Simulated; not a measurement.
Input of the run:

```
crystal:
  lattice:
    - [3.9812254533, 0.0, 0.0]
    - [0.0, 3.9812254533, 0.0]
    - [0.0, 0.0, 13.044930397]
  atoms:
    - { symbol: Mg, position: [0.5, 0.5, 0.5] }
    - { symbol: S, position: [0.5, 0.5, 0.9211292133] }
    - { symbol: S, position: [0.5, 0.5, 0.0788707867] }
    - { symbol: I, position: [0.0, 0.0, 0.0] }
    - { symbol: I, position: [0.0, 0.0, 0.6383437984] }
    - { symbol: I, position: [0.0, 0.0, 0.3616562016] }
basis:
  ecutwfc: 420
kpoints:
  mp_grid: { grid: [10, 10, 4] }
  band_path:
    path:
      - [[0.0, 0.0, 0.0], [0.0, 0.5, 0.0], [0.5, 0.5, 0.0], [0.0, 0.0, 0.0], [0.0, 0.0, 0.5], [0.0, 0.5, 0.5], [0.5, 0.5, 0.5], [0.0, 0.0, 0.5]]
      - [[0.0, 0.5, 0.0], [0.0, 0.5, 0.5]]
      - [[0.5, 0.5, 0.0], [0.5, 0.5, 0.5]]
    npoints: 14
hamiltonian:
  xc: pbe
scf:
  occupations: { method: gaussian, width: 0.1 }
  n_extra_bands: 15
output:
  forces: true
  stress: true
  eigenvalues: true
  populations: true
  dos: { projected: true, de: 0.02, nscf_kmesh: { grid: [12, 12, 5] } }
  bader: true
  write_density: true
  write_potential: true
  elf: true
  volumetric_format: npy
```

Launched with:
```bash
dft run input.yaml --threads 1 --pin off --max-ram 2048MiB --backend cpu --events-out ev --progress --plain --runs-dir out
```

Predict the main features of the band structure. The path is Γ–X–M–Γ–Z–R–A–Z|X–R|M–A.

A metal: bands cross the Fermi level along this path. Bands cross the Fermi level on Γ–X, X–M, M–Γ, Z–R, R–A and A–Z, and not on Γ–Z, X–R and M–A. At Γ the nearest levels lie 0.63 eV below and 0.66 eV above the Fermi level.

The structure is an invented one, so it need not be a known or stable phase.

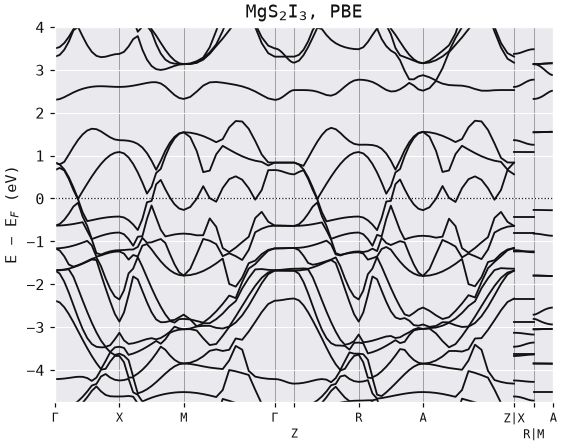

Band structure. Energies are counted from the Fermi level.

Cost: the PBE single point behind this (6 atoms in its input) took 1.7 min of wall time on one thread of Intel Xeon Platinum 8488C (Sapphire Rapids), with a peak memory of 1.1 GiB. The host was shared with other jobs. The program was a development build.
